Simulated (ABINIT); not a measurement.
## Run report: Cr2AsSe, hubbard response calculation (part 1 of 4)

Cr2AsSe (P-6m2, 4 atoms in the cell), computed with Kohn-Sham DFT of a periodic cell, LDA, DFT+U, JTH PAW LDA v2.0 sp, spin-polarised (ABINIT 10.8.3).

The structure derives from a Materials Project entry.

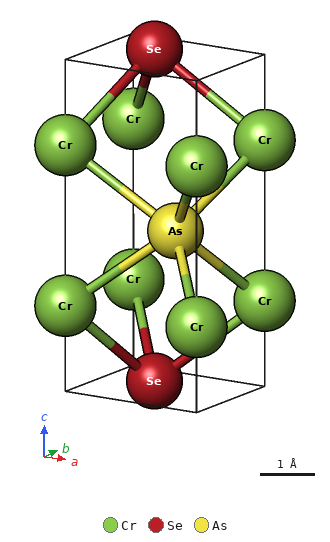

Figure 1. The structure (ball-and-stick view of the cell of the calculation, seen slightly off an axis). An atom can appear more than once, as a periodic image. Near neighbours in the periodic cell (some may lie outside the picture): Cr has 3 As at 2.65 Å and 3 Se at 2.70 Å; Se has 6 Cr at 2.70 Å; As has 6 Cr at 2.65 Å.

Input:
```
ndtset 3

pp_dirpath "./"
pseudos "Cr.LDA_PW-JTH.xml, Se.LDA_PW-JTH.xml, As.LDA_PW-JTH_sp.xml"

acell 3*1.0
rprim
     7.1170085140     0.0000000000     0.0000000000
    -3.5585042570     6.1635101720     0.0000000000
     0.0000000000     0.0000000000    11.7813935890
ntypat 3
znucl 24 34 33
natom 4
typat 1 1 2 3
xred
            0.0            0.0   0.2579970000
            0.0            0.0   0.7420030000
            1/3            2/3            0.0
            2/3            1/3            1/2

ecut 23.0
pawecutdg 29.9

kptopt 2
ngkpt 4 4 2
nshiftk 1
shiftk 0.0 0.0 0.0

ixc 7

nband 25
occopt 3
tsmear 0.00183747

nsppol 2
spinat
     0.0000000000     0.0000000000     3.0000000000
     0.0000000000     0.0000000000     3.0000000000
     0.0000000000     0.0000000000     0.0000000000
     0.0000000000     0.0000000000     0.0000000000
nsym 1

usepawu 1
lpawu 2 -1 -1
upawu 0.0 0.0 0.0 eV
jpawu 0.0 0.0 0.0 eV
dmatpuopt 2

nstep 120
diemac 1.0
diemix 0.9
tolvrs 1.0e-9

prteig 0
prtebands 0
prtden 0
prtwf 0

irdwfk 1
macro_uj 1
pawujat 1
pawujv1 -0.1 eV
pawujv2 0.05 eV
pawujv3 0.1 eV
```

File gs.abi:
```
pp_dirpath "./"
pseudos "Cr.LDA_PW-JTH.xml, Se.LDA_PW-JTH.xml, As.LDA_PW-JTH_sp.xml"

acell 3*1.0
rprim
     7.1170085140     0.0000000000     0.0000000000
    -3.5585042570     6.1635101720     0.0000000000
     0.0000000000     0.0000000000    11.7813935890
ntypat 3
znucl 24 34 33
natom 4
typat 1 1 2 3
xred
            0.0            0.0   0.2579970000
            0.0            0.0   0.7420030000
            1/3            2/3            0.0
            2/3            1/3            1/2

ecut 23.0
pawecutdg 29.9

kptopt 2
ngkpt 4 4 2
nshiftk 1
shiftk 0.0 0.0 0.0

ixc 7

nband 25
occopt 3
tsmear 0.00183747

nsppol 2
spinat
     0.0000000000     0.0000000000     3.0000000000
     0.0000000000     0.0000000000     3.0000000000
     0.0000000000     0.0000000000     0.0000000000
     0.0000000000     0.0000000000     0.0000000000
nsym 1

usepawu 1
lpawu 2 -1 -1
upawu 0.0 0.0 0.0 eV
jpawu 0.0 0.0 0.0 eV
dmatpuopt 2

nstep 120
diemac 1.0
diemix 0.9
tolvrs 1.0e-9

prteig 0
prtebands 0
prtden 0
```

Machine: 1 thread of Arm Neoverse V1, 112 GiB of memory available, shared host.

Launch command:
```bash
abinit gs.abi > log 2>&1
ln -s gso_WFK runi_DS1_WFK
ln -s gso_WFK runi_DS2_WFK
ln -s gso_WFK runi_DS3_WFK
abinit run.abi > log 2>&1
lruj runo_DS1_LRUJ.nc runo_DS2_LRUJ.nc runo_DS3_LRUJ.nc > lruj.log 2>&1
```

What the program printed:
```
.Version 10.8.3 of ABINIT
 DATASET    1 : space group P1 (#  1); Bravais aP (primitive triclinic)
================================================================================
 Values of the parameters that define the memory need for DATASET  1.
     intxc =       0    ionmov =       0      iscf =      17    lmnmax =      18
     lnmax =       6     mgfft =      54  mpssoang =       3    mqgrid =    3001
     natom =       4  nloc_mem =       2    nspden =       2   nspinor =       1
    nsppol =       2      nsym =       1    n1xccc =       1    ntypat =       3
    occopt =       3   xclevel =       1
       mpw =        2730          nfft =       55296          nkpt =          20
 PAW method is used; the additional fine FFT grid is defined by:
   mgfftf=        60    nfftf =     77760
================================================================================
================================================================================

 DATASET    2 : space group P1 (#  1); Bravais aP (primitive triclinic)
================================================================================
 Values of the parameters that define the memory need for DATASET  2.
     intxc =       0    ionmov =       0      iscf =      17    lmnmax =      18
     lnmax =       6     mgfft =      54  mpssoang =       3    mqgrid =    3001
     natom =       4  nloc_mem =       2    nspden =       2   nspinor =       1
    nsppol =       2      nsym =       1    n1xccc =       1    ntypat =       3
    occopt =       3   xclevel =       1
       mpw =        2730          nfft =       55296          nkpt =          20
 PAW method is used; the additional fine FFT grid is defined by:
   mgfftf=        60    nfftf =     77760
================================================================================
================================================================================

 DATASET    3 : space group P1 (#  1); Bravais aP (primitive triclinic)
================================================================================
 Values of the parameters that define the memory need for DATASET  3.
     intxc =       0    ionmov =       0      iscf =      17    lmnmax =      18
     lnmax =       6     mgfft =      54  mpssoang =       3    mqgrid =    3001
     natom =       4  nloc_mem =       2    nspden =       2   nspinor =       1
    nsppol =       2      nsym =       1    n1xccc =       1    ntypat =       3
    occopt =       3   xclevel =       1
       mpw =        2730          nfft =       55296          nkpt =          20
 PAW method is used; the additional fine FFT grid is defined by:
   mgfftf=        60    nfftf =     77760
================================================================================
================================================================================

--------------------------------------------------------------------------------
------------- Echo of variables that govern the present computation ------------
--------------------------------------------------------------------------------
 -outvars: echo values of preprocessed input variables --------
            acell      1.0000000000E+00  1.0000000000E+00  1.0000000000E+00 Bohr
              amu      5.19961000E+01  7.89600000E+01  7.49215900E+01
         atvshift1      -0.00367   -0.00367   -0.00367   -0.00367   -0.00367
                        -0.00367   -0.00367   -0.00367   -0.00367   -0.00367
                         0.00000    0.00000    0.00000    0.00000    0.00000
                         0.00000    0.00000    0.00000    0.00000    0.00000
                         0.00000    0.00000    0.00000    0.00000    0.00000
                         0.00000    0.00000    0.00000    0.00000    0.00000
                         0.00000    0.00000    0.00000    0.00000    0.00000
                         0.00000    0.00000    0.00000    0.00000    0.00000
         atvshift2       0.00184    0.00184    0.00184    0.00184    0.00184
                         0.00184    0.00184    0.00184    0.00184    0.00184
                         0.00000    0.00000    0.00000    0.00000    0.00000
                         0.00000    0.00000    0.00000    0.00000    0.00000
                         0.00000    0.00000    0.00000    0.00000    0.00000
                         0.00000    0.00000    0.00000    0.00000    0.00000
                         0.00000    0.00000    0.00000    0.00000    0.00000
                         0.00000    0.00000    0.00000    0.00000    0.00000
         atvshift3       0.00367    0.00367    0.00367    0.00367    0.00367
                         0.00367    0.00367    0.00367    0.00367    0.00367
                         0.00000    0.00000    0.00000    0.00000    0.00000
                         0.00000    0.00000    0.00000    0.00000    0.00000
                         0.00000    0.00000    0.00000    0.00000    0.00000
                         0.00000    0.00000    0.00000    0.00000    0.00000
                         0.00000    0.00000    0.00000    0.00000    0.00000
                         0.00000    0.00000    0.00000    0.00000    0.00000
           diemac      1.00000000E+00
           diemix      9.00000000E-01
             ecut      2.30000000E+01 Hartree
           irdwfk           1
              ixc           7
           jdtset        1    2    3
           kptopt           2
         kptrlatt        4    0    0      0    4    0      0    0    2
          kptrlen      2.35627872E+01
            lpawu           2      -1      -1
         macro_uj        1
            natom           4
            nband          25
        natvshift        5
           ndtset           3
            ngfft          32      32      54
          ngfftdg          36      36      60
             nkpt          20
           nspden           2
           nsppol           2
            nstep         120
             nsym           1
           ntypat           3
           occopt           3
        pawecutdg      2.99000000E+01 Hartree
           pawujv1    -3.6749322176E-03 Hartree
           pawujv2     1.8374661088E-03 Hartree
           pawujv3     3.6749322176E-03 Hartree
           prtden           0
        prtebands           0
           prteig           0
            prtwf           0
            rprim      7.1170085140E+00  0.0000000000E+00  0.0000000000E+00
                      -3.5585042570E+00  6.1635101720E+00  0.0000000000E+00
                       0.0000000000E+00  0.0000000000E+00  1.1781393589E+01
          spgroup           1
           spinat      0.0000000000E+00  0.0000000000E+00  3.0000000000E+00
                       0.0000000000E+00  0.0000000000E+00  3.0000000000E+00
                       0.0000000000E+00  0.0000000000E+00  0.0000000000E+00
                       0.0000000000E+00  0.0000000000E+00  0.0000000000E+00
           tolvrs      1.00000000E-09
           tsmear      1.83747000E-03 Hartree
            typat      1  1  2  3
          usepawu           1
           useylm           1
           xangst      0.0000000000E+00  0.0000000000E+00  1.6084681056E+00
                       0.0000000000E+00  0.0000000000E+00  4.6259768902E+00
                       8.6979990911E-17  2.1743927467E+00  0.0000000000E+00
                       1.8830793564E+00  1.0871963733E+00  3.1172224979E+00
            xcart      0.0000000000E+00  0.0000000000E+00  3.0395642018E+00
                       0.0000000000E+00  0.0000000000E+00  8.7418293872E+00
                       1.6436836126E-16  4.1090067813E+00  0.0000000000E+00
                       3.5585042570E+00  2.0545033907E+00  5.8906967945E+00
             xred      0.0000000000E+00  0.0000000000E+00  2.5799700000E-01
                       0.0000000000E+00  0.0000000000E+00  7.4200300000E-01
                       3.3333333333E-01  6.6666666667E-01  0.0000000000E+00
                       6.6666666667E-01  3.3333333333E-01  5.0000000000E-01
            znucl       24.00000   34.00000   33.00000

================================================================================

 chkinp: Checking input parameters for consistency, jdtset=   1.

 chkinp: Checking input parameters for consistency, jdtset=   2.

 chkinp: Checking input parameters for consistency, jdtset=   3.

================================================================================
== DATASET  1 ==================================================================

--- !DatasetInfo
iteration_state: {dtset: 1, }
dimensions: {natom: 4, nkpt: 20, mband: 25, nsppol: 2, nspinor: 1, nspden: 2, mpw: 2730, }
cutoff_energies: {ecut:  23.0, pawecutdg:  29.9, }
electrons: {nelect:   3.90000000E+01, charge:   0.00000000E+00, occopt:   3.00000000E+00, tsmear:   1.83747000E-03, }
meta: {optdriver: 0, ionmov: 0, optcell: 0, iscf: 17, paral_kgb: 0, }
...

 Exchange-correlation functional for the present dataset will be:
  LDA: Perdew-Wang 92 LSD fit to Ceperley-Alder data - ixc=7
  J.P.Perdew and Y.Wang, PRB 45, 13244 (1992)

 Real(R)+Recip(G) space primitive vectors, cartesian coordinates (Bohr,Bohr^-1):
 R(1)=  7.1170085  0.0000000  0.0000000  G(1)=  0.1405085  0.0811226  0.0000000
 R(2)= -3.5585043  6.1635102  0.0000000  G(2)=  0.0000000  0.1622452  0.0000000
 R(3)=  0.0000000  0.0000000 11.7813936  G(3)=  0.0000000  0.0000000  0.0848796
 Unit cell volume ucvol=  5.1679972E+02 bohr^3
 Angles (23,13,12)=  9.00000000E+01  9.00000000E+01  1.20000000E+02 degrees

 Coarse grid specifications (used for wave-functions):

 getcut: wavevector=  0.0000  0.0000  0.0000  ngfft=  32  32  54
         ecut(hartree)=     23.000   => boxcut(ratio)=   2.08268

 Fine grid specifications (used for densities):

 getcut: wavevector=  0.0000  0.0000  0.0000  ngfft=  36  36  60
         ecut(hartree)=     29.900   => boxcut(ratio)=   2.05496

--- Pseudopotential description ------------------------------------------------
- pspini: atom type   1  psp file is ./Cr.LDA_PW-JTH.xml
 Pseudopotential format is: paw10
 basis_size (lnmax)=  6 (lmn_size= 18), orbitals=   0   0   1   1   2   2
 Spheres core radius: rc_sph= 2.10817612
 Shapefunction is SIN type: shapef(r)=[sin(pi*r/rshp)/(pi*r/rshp)]**2
 Radius for shape functions =  1.80035846
 Compensation charge density is not taken into account in XC energy/potential

- pspini: atom type   2  psp file is ./Se.LDA_PW-JTH.xml
 Pseudopotential format is: paw10
 basis_size (lnmax)=  4 (lmn_size=  8), orbitals=   0   0   1   1
 Spheres core radius: rc_sph= 2.21132333
 Shapefunction is BESSEL type: shapef(r,l)=aa(1,l)*jl(q(1,l)*r)+aa(2,l)*jl(q(2,l)*r)
 Radius for shape functions =  2.00656599
 Compensation charge density is not taken into account in XC energy/potential

- pspini: atom type   3  psp file is ./As.LDA_PW-JTH_sp.xml
 Pseudopotential format is: paw10
 basis_size (lnmax)=  4 (lmn_size=  8), orbitals=   0   0   1   1
 Spheres core radius: rc_sph= 2.10391912
 Shapefunction is BESSEL type: shapef(r,l)=aa(1,l)*jl(q(1,l)*r)+aa(2,l)*jl(q(2,l)*r)
 Radius for shape functions =  1.80731519
 Compensation charge density is not taken into account in XC energy/potential

   4.68446247E+03                                ecore*ucvol(ha*bohr**3)
--------------------------------------------------------------------------------

-inwffil : will read wavefunctions from disk file runi_DS1_WFK

 ******************************************
 DFT+U Method used: FLL
 ******************************************

================================================================================

--- !BeginCycle
iteration_state: {dtset: 1, }
solver: {iscf: 17, nstep: 120, nline: 4, wfoptalg: 10, }
tolerances: {tolvrs: 1.00E-09, }
...

     iter   Etot(hartree)      deltaE(h)  residm     nres2   difmagsph maxmagsph
 ETOT  1  -191.23552854528    -1.912E+02 2.531E-05 4.516E-02 3.009E+00 3.009E+00
 ETOT  2  -191.24445572461    -8.927E-03 2.702E-04 6.050E+00 2.879E-01 3.105E+00
 ETOT  3  -191.23499435078     9.461E-03 1.765E-03 1.124E-01 2.641E-01 2.986E+00
 ETOT  4  -191.23544815524    -4.538E-04 1.735E-04 8.752E-03 3.023E-02 2.980E+00
 ETOT  5  -191.23545513272    -6.977E-06 1.865E-04 5.027E-03 1.107E-02 2.986E+00
 ETOT  6  -191.23544866204     6.471E-06 5.064E-05 1.271E-03 9.501E-03 2.990E+00
 ETOT  7  -191.23544947806    -8.160E-07 3.234E-05 2.583E-04 3.739E-03 2.987E+00
 ETOT  8  -191.23544959717    -1.191E-07 4.120E-05 1.862E-04 9.614E-04 2.988E+00
 ETOT  9  -191.23544959725    -7.967E-11 3.188E-05 1.742E-04 3.743E-05 2.988E+00
 ETOT 10  -191.23544938144     2.158E-07 3.552E-05 8.525E-05 2.366E-04 2.988E+00
 ETOT 11  -191.23544919310     1.883E-07 2.495E-05 3.016E-05 1.225E-03 2.989E+00
 ETOT 12  -191.23544919941    -6.309E-09 2.721E-05 2.237E-05 2.326E-04 2.989E+00
 ETOT 13  -191.23544924818    -4.877E-08 1.893E-05 3.695E-05 2.073E-04 2.989E+00
 ETOT 14  -191.23544925213    -3.951E-09 1.757E-05 3.837E-05 9.798E-04 2.988E+00
 ETOT 15  -191.23544916649     8.565E-08 1.413E-05 4.675E-07 5.510E-04 2.989E+00
 ETOT 16  -191.23544917113    -4.641E-09 1.355E-05 1.190E-07 1.244E-05 2.989E+00
 ETOT 17  -191.23544917048     6.425E-10 1.071E-05 3.859E-08 1.389E-05 2.989E+00
 ETOT 18  -191.23544917038     1.030E-10 1.000E-05 2.131E-07 4.371E-05 2.989E+00
 ETOT 19  -191.23544917080    -4.137E-10 7.931E-06 3.618E-07 1.609E-05 2.988E+00
 ETOT 20  -191.23544917006     7.376E-10 7.461E-06 3.243E-08 3.368E-05 2.989E+00
 ETOT 21  -191.23544917009    -3.445E-11 5.873E-06 3.067E-08 6.693E-06 2.989E+00
 ETOT 22  -191.23544917003     6.310E-11 5.484E-06 1.174E-09 1.144E-05 2.989E+00
 ETOT 23  -191.23544917003    -5.286E-12 4.322E-06 2.424E-09 6.652E-06 2.989E+00
 ETOT 24  -191.23544917003     1.393E-12 3.999E-06 1.158E-09 1.792E-06 2.989E+00
 ETOT 25  -191.23544917003     1.108E-12 3.155E-06 4.645E-10 5.728E-07 2.989E+00

 At SCF step   25       nres2   =  4.64E-10 < tolvrs=  1.00E-09 =>converged.

 Cartesian components of stress tensor (hartree/bohr^3)
  sigma(1 1)=  4.24879285E-04  sigma(3 2)=  5.86153145E-12
  sigma(2 2)=  4.24879295E-04  sigma(3 1)=  5.73148225E-12
  sigma(3 3)=  5.66860205E-04  sigma(2 1)=  1.17817803E-11

--- !ResultsGS
iteration_state: {dtset: 1, }
comment   : Summary of ground state results
lattice_vectors:
- [  7.1170085,   0.0000000,   0.0000000, ]
- [ -3.5585043,   6.1635102,   0.0000000, ]
- [  0.0000000,   0.0000000,  11.7813936, ]
lattice_lengths: [   7.11701,    7.11701,   11.78139, ]
lattice_angles: [ 90.000,  90.000, 120.000, ] # degrees, (23, 13, 12)
lattice_volume:   5.1679972E+02
convergence: {deltae:  1.108E-12, res2:  4.645E-10, residm:  3.155E-06, diffor: null, }
etotal    :  -1.91235449E+02
entropy   :   0.00000000E+00
fermie    :   1.26778228E-01
cartesian_stress_tensor: # hartree/bohr^3
- [  4.24879285E-04,   1.17817803E-11,   5.73148225E-12, ]
- [  1.17817803E-11,   4.24879295E-04,   5.86153145E-12, ]
- [  5.73148225E-12,   5.86153145E-12,   5.66860205E-04, ]
pressure_GPa:  -1.3893E+01
xred      :
- [  0.0000E+00,   0.0000E+00,   2.5800E-01, Cr]
- [  0.0000E+00,   0.0000E+00,   7.4200E-01, Cr]
- [  3.3333E-01,   6.6667E-01,   0.0000E+00, Se]
- [  6.6667E-01,   3.3333E-01,   5.0000E-01, As]
cartesian_forces: # hartree/bohr
- [ -2.61665067E-10,   2.88607649E-10,   6.73217678E-03, ]
- [ -2.91600113E-10,   2.02932080E-10,  -6.68762565E-03, ]
- [  5.28072265E-10,  -2.94580260E-10,  -4.03209244E-05, ]
- [  2.51929154E-11,  -1.96959469E-10,  -4.23020474E-06, ]
force_length_stats: {min:   4.23020475E-06, max:   6.73217678E-03, mean:   3.36608839E-03, }
...

 Integrated electronic and magnetization densities in atomic spheres:
```

Cost: the ABINIT run behind this (4 atoms in its input) took 11 min of wall time on one thread of Arm Neoverse V1. The machine was shared with other jobs, which can slow a run.
